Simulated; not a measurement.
## Atomic calculation for No²⁺

- system: No²⁺ (Z = 102, 100 electrons) in the configuration [Rn] 5f14.
- method: non-relativistic Kohn-Sham, PBEsol, spin-unpolarised, spherical densities, point nucleus (the in-house radial solver)

The input:
```
Z 102
configuration [Rn] 5f14
relativity non-relativistic
functional pbe_sol,pbe_sol
spin unpolarised
nucleus point
```

Energies in input and log are in hartree, lengths in bohr.

Hardware: 1 CPU thread, shared host.

The program's output:
```
1s      1   2.0000       -4573.17720598
2s      1   2.0000        -810.00553990
2p      1   6.0000        -786.51155665
3s      1   2.0000        -211.09362687
3p      1   6.0000        -199.31628702
3d      1  10.0000        -177.28544517
4s      1   2.0000         -56.13018645
4p      1   6.0000         -50.48900893
4d      1  10.0000         -39.90904251
4f      1  14.0000         -25.08030884
5s      1   2.0000         -12.48664047
5p      1   6.0000         -10.15853812
5d      1  10.0000          -6.00682105
5f      1  14.0000          -1.06171170
6s      1   2.0000          -1.96800505
6p      1   6.0000          -1.34434160
Etot -32788.11540038598
Ekin 32781.63636362367
Encl -77796.06448311721
Eh 12736.976034729465
Exc -510.66331562190004
err 1.4871196678392927e-08
it 15
```

Orbitals:

| orbital | occupation | energy (eV) | ⟨r⟩ (bohr) | outer maximum (bohr) |
| --- | --- | --- | --- | --- |
| 1s | 2 | −124442.5 | 0.01482 | 0.00984 |
| 2s | 2 | −22041.4 | 0.06177 | 0.0531 |
| 2p | 6 | −21402.1 | 0.05202 | 0.0410 |
| 3s | 2 | −5744.2 | 0.1526 | 0.143 |
| 3p | 6 | −5423.7 | 0.1443 | 0.133 |
| 3d | 10 | −4824.2 | 0.1245 | 0.103 |
| 4s | 2 | −1527.4 | 0.3197 | 0.307 |
| 4p | 6 | −1373.9 | 0.3174 | 0.303 |
| 4d | 10 | −1086.0 | 0.3101 | 0.289 |
| 4f | 14 | −682.470 | 0.2906 | 0.240 |
| 5s | 2 | −339.779 | 0.6426 | 0.614 |
| 5p | 6 | −276.428 | 0.6641 | 0.628 |
| 5d | 10 | −163.454 | 0.7213 | 0.660 |
| 6s | 2 | −53.552 | 1.482 | 1.33 |
| 6p | 6 | −36.581 | 1.674 | 1.46 |
| 5f | 14 | −28.891 | 0.9694 | 0.757 |

Slater integrals of the outer shells (hartree):

| integral | value |
| --- | --- |
| F0(5f,5f) | 0.9399 |
| F2(5f,5f) | 0.4670 |
| F4(5f,5f) | 0.3058 |
| F6(5f,5f) | 0.2250 |
| F0(5f,6p) | 0.6378 |
| F2(5f,6p) | 0.2440 |
| G2(5f,6p) | 0.1269 |
| G4(5f,6p) | 0.0973 |
| F0(5f,6s) | 0.6998 |
| G3(5f,6s) | 0.1434 |
| F0(5f,5d) | 1.0637 |
| F2(5f,5d) | 0.5239 |
| F4(5f,5d) | 0.3442 |
| G1(5f,5d) | 0.6417 |

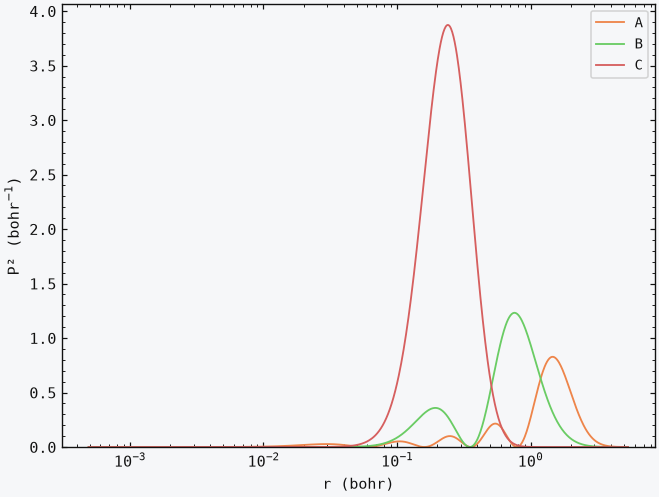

*The radial probability densities P² of 4f, 6p and 5f.*

A is 6p; B is 5f; C is 4f. 4f: outer maximum at 0.240 bohr, ⟨r⟩ = 0.291 bohr, 0 nodes, eigenvalue −682.5 eV; 5f: outer maximum at 0.757 bohr, ⟨r⟩ = 0.969 bohr, 1 node, eigenvalue −28.9 eV; 6p: outer maximum at 1.46 bohr, ⟨r⟩ = 1.67 bohr, 4 nodes, eigenvalue −36.6 eV.

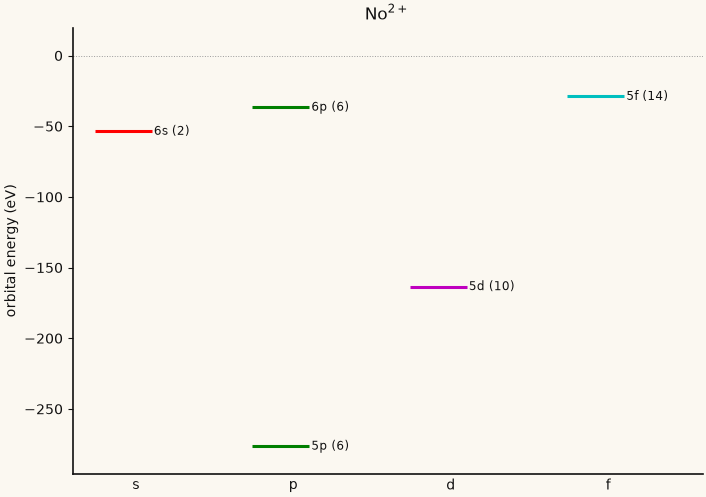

*The outer levels are drawn (occupations in brackets).*

The highest occupied level is 5f at −28.9 eV. From the top down the occupied levels run 5f (−28.9 eV), 6p (−36.6 eV), 6s (−53.6 eV), 5d (−163.5 eV), 5p (−276.4 eV).

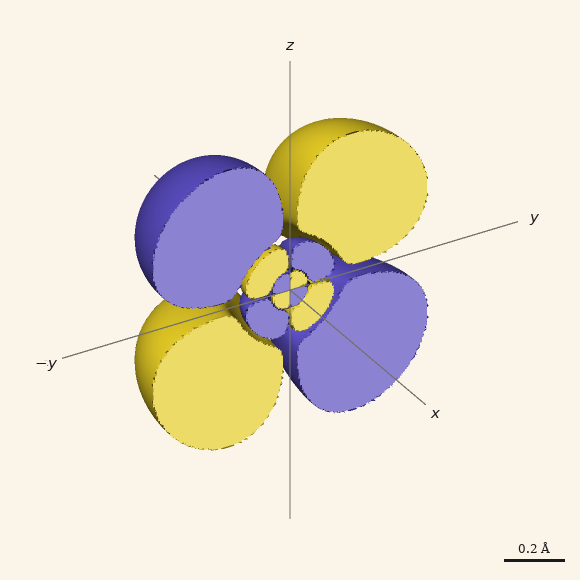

*One occupied orbital is shown. The surface of constant |ψ| that holds about 90 % of the electron is drawn, yellow where ψ is positive and blue where it is negative, with the half in front of the yz plane cut away and the cut face painted. The radial function comes from the spherical calculation and is multiplied by a real spherical harmonic; the overall sign is chosen so that the largest lobe of P(r) is positive.*

It is 5d(yz). It has the nodal planes xy and xz and 2 radial nodes, at r = 0.140 and 0.367 bohr. The outermost maximum of P² lies at 0.660 bohr, ⟨r⟩ = 0.721 bohr, 90 % of the charge lies within 1.05 bohr, and the eigenvalue is −163.5 eV, with 10 electrons in the shell.

Key numbers:

- outcome: converged
- total energy: −32788.1154 hartree
- kinetic energy: 32781.6364 hartree
- electron–nucleus energy: −77796.0645 hartree
- Hartree energy: 12736.9760 hartree
- exchange–correlation energy: −510.663316 hartree
- radius at density 0.001 e/bohr³: 3.47 bohr
- SCF iterations: 15

Remarks:

Relativity is left out, which matters for an atom this heavy.

The run behind this took 0.14 s of wall time on one thread (processor not recorded).
